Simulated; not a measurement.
# Neighbours in SrAlSiH, shell by shell

SrAlSiH (space group P3m1, No. 156), a = 4.173 Å and c = 4.724 Å. The picture shows the structure after relaxing cell and atoms with LDA.

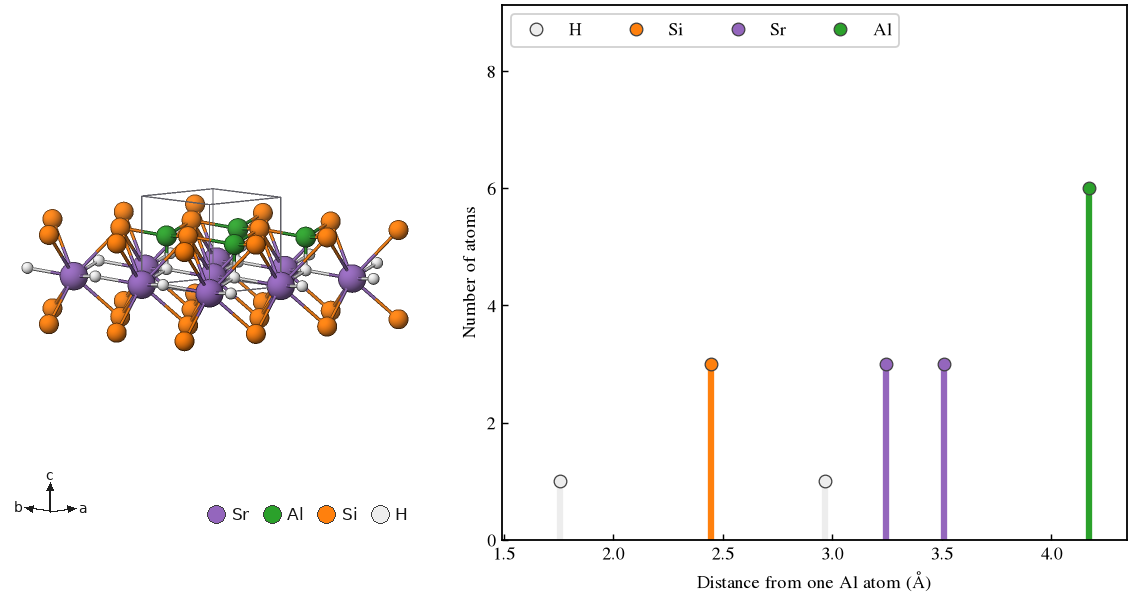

Counting outward from one Al, the atoms come in shells: 1 H at 1.76 Å, 3 Si at 2.45 Å, 1 H at 2.97 Å and 3 Sr at 3.24 Å. A pair distribution function has its peaks at these distances, each broadened by the atoms' motion. The nearest other Al atoms lie 4.17 Å away, 2.38 times as far as the first shell.

| distance (Å) | element | atoms |
| --- | --- | --- |
| 1.755 | H | 1 |
| 2.446 | Si | 3 |
| 2.969 | H | 1 |
| 3.243 | Sr | 3 |
| 3.510 | Sr | 3 |
| 4.173 | Al | 6 |

The structure is taken as given: this run doesn't tell whether it is the form that the compound takes at room conditions.

Cost of the run (cell relaxation, LDA, SrAlSiH, 4 atoms, k-mesh 12×12×8, cutoff 420 eV): 29 s of wall time on 2 threads of Intel Xeon 6975P-C (Granite Rapids), shared host.
